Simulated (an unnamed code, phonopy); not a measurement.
## Au (Gold): pressure against volume, fitted and tested on a withheld row

The database entry behind the starting cell differs from later determinations by our own check (0.1 to 0.3 % short, probably kX units), so it need not match the best structure at ambient conditions.

System: Au (Gold), 1 Au in the cell, space group Fm-3m. From the study “Au (Gold, Fm-3m): phonons against volume”.

Method: DFT LDA, scalar-relativistic, plane waves, PAW; PAW set soft_1 (unnamed code). Settings shared by all rows: cutoff 420 eV.

Results; the value marked ? is withheld:

```csv
volume (Å³/atom),pressure (GPa)
16.087,6.42
16.335,3.05
16.584,0.00
16.833,?
17.082,-5.27
17.413,-8.23
```

Q: Choose a law, fit it, and give the withheld pressure (volume = 16.833 Å³/atom).

**Law.** The bulk modulus is B = −dP/d ln V, and it changes with volume, so the pressure is fitted as a parabola in u = ln(V/16.833). In symbols, P = c0 + c1 u + c2 u², with pressure in GPa.

**Fit.** Least squares on 5 rows gives c0 = -2.7776, c1 = -178.654 and c2 = 529.984.

```csv
volume (Å³/atom),u,computed,fit,computed − fit
16.087,-0.04533,6.42,6.410,0.010
16.335,-0.030031,3.05,3.066,-0.016
16.584,-0.014903,0.00,0.003,-0.003
17.082,0.014684,-5.27,-5.287,0.017
17.413,0.033876,-8.23,-8.221,-0.009
```

At V = 16.833, where u = 0, the slope gives B = −dP/d ln V = 179 GPa. The fit crosses zero pressure at u = -0.0149, V = 16.58 Å³/atom.

**Prediction.** At volume = 16.833 Å³/atom, u = 0, so the law predicts -2.778 GPa. The computed value is -2.76 GPa, 0.018 above the prediction (0.6 % of it). The row lies between fitted rows, so this is an interpolation. The miss is 1.5 times the rms residual of the fit, 0.012.

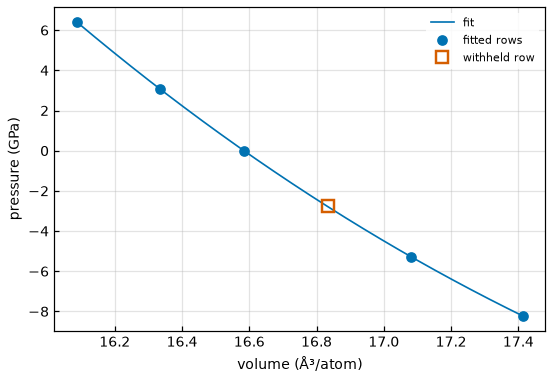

The rows, the fitted law and the withheld row.

Measured cost of this study's runs, whether or not they are used above (unnamed code, LDA, Au, 1 atom, cutoff 420 eV), all on 8 threads of Arm Neoverse V2, shared host:

| run | k-mesh | q-mesh | runs | wall time |
| --- | --- | --- | --- | --- |
| SCF | 8×8×8 | – | 1 | 0.73 s |
| cell relaxation | 18×18×18 | – | 1 | 1.9 s |
| cell relaxation | 20×20×20 | – | 1 | 1.8 s |
| DFPT phonons | 20×20×20 | 4×4×4 | 6 | 80 to 82 s each |
| SCF | 20×20×20 | – | 5 | 0.54 to 0.69 s each |

[Logs are printed without paths, hosts, clocks, repeated set-up lines and the standing remarks that a program may print on its own settings, such as how far it seeks lower states.]

[Hosts, paths, dates, database ids (printed as entryN), source tags and the programs' standing remarks are cut or masked in the printed files.]

[A step with changed settings may run another functional than the one named; its input shows which.]
